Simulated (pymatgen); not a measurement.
# InHO₂ seen with X-rays and with neutrons

InHO₂ (space group Pmn2₁, No. 31), a = 3.270 Å, b = 4.560 Å and c = 5.260 Å. The two patterns below are simulations from the same structure, for Cu Kα₁ radiation (1.5406 Å) and neutrons of 1.494 Å (without magnetic scattering). The axis d doesn’t depend on the wavelength, so lines of the same planes stand at the same place.

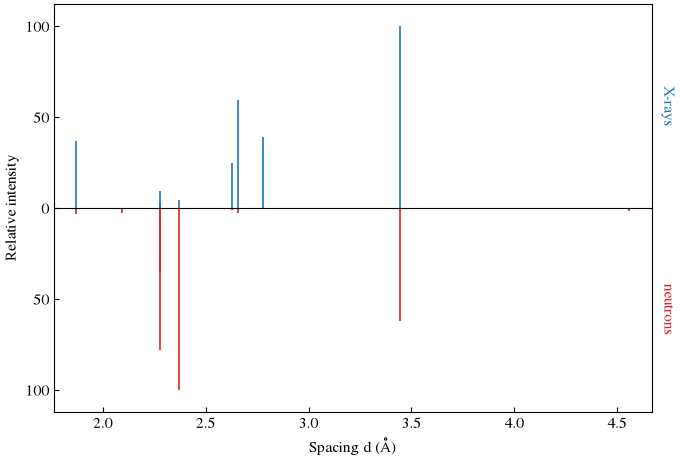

In the range that both cover, (011) (d = 3.446 Å) is the strongest line with X-rays and (111) (d = 2.372 Å) with neutrons. (111) goes from 4 % with X-rays to 100 % with neutrons. (110) goes from 59 % with X-rays to 3 % with neutrons. X-rays scatter from electrons, so In with 49 of them outweighs H with 1, and the atoms' scattering falls off towards small d. Neutrons scatter from nuclei, without such a fall-off, and with scattering lengths that have nothing to do with the number of electrons: 4.1 fm for In, 5.8 fm for O and −3.7 fm for H. The negative sign of H means a phase opposite to that of the other nuclei. The X-ray pattern was computed with B factors of 0.3 to 0.6 Å², the neutron pattern with the atoms at rest. Both patterns are scaled to their strongest line in the range shown; lines under about 2 % are missing.

Measured cost of the runs behind these results (pymatgen, InHO2), all on 1 thread of Arm Neoverse V1, shared host:

| run | wall time |
| --- | --- |
| X-ray powder pattern | 1.6 s |
| neutron powder pattern | 1.5 s |
